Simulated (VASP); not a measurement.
# Structure of CdS

CdS in the cubic space group Fm3̄m, with a = 5.351 Å. This is the relaxed structure, by LDA in VASP.

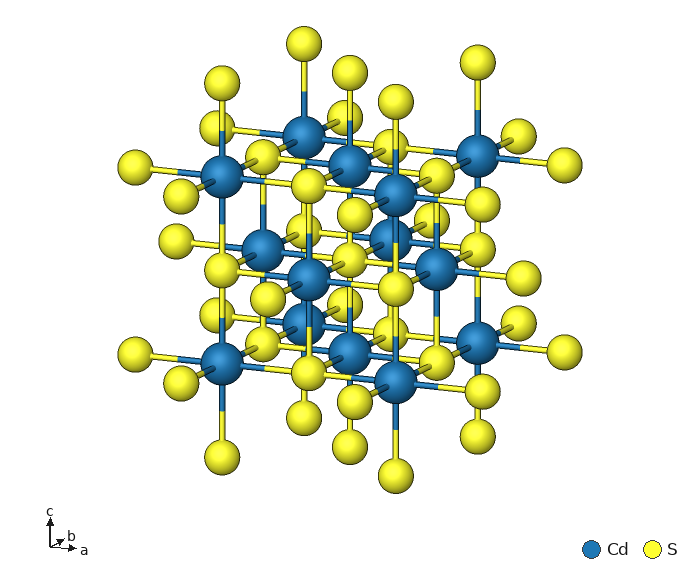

Atoms beyond the cell are drawn where they complete the neighbours of those inside.

Around each Cd lie six S, at the corners of a regular octahedron, 2.68 Å away. The CdS₆ octahedra share edges and corners with one another. Each S is bound to six Cd. Taken together, the bonds run through the whole crystal in three dimensions.

With 4 formula units in a cell of 153.2 Å³ the density is 6.26 g/cm³. This is not the usual form of CdS, which has the space group P6₃mc.

The run (VASP, cell relaxation, LDA, CdS, 2 atoms, k-mesh 6×6×6, cutoff 450 eV) took 3.8 s on 4 MPI ranks of Intel Xeon 6975P-C (Granite Rapids), shared host.
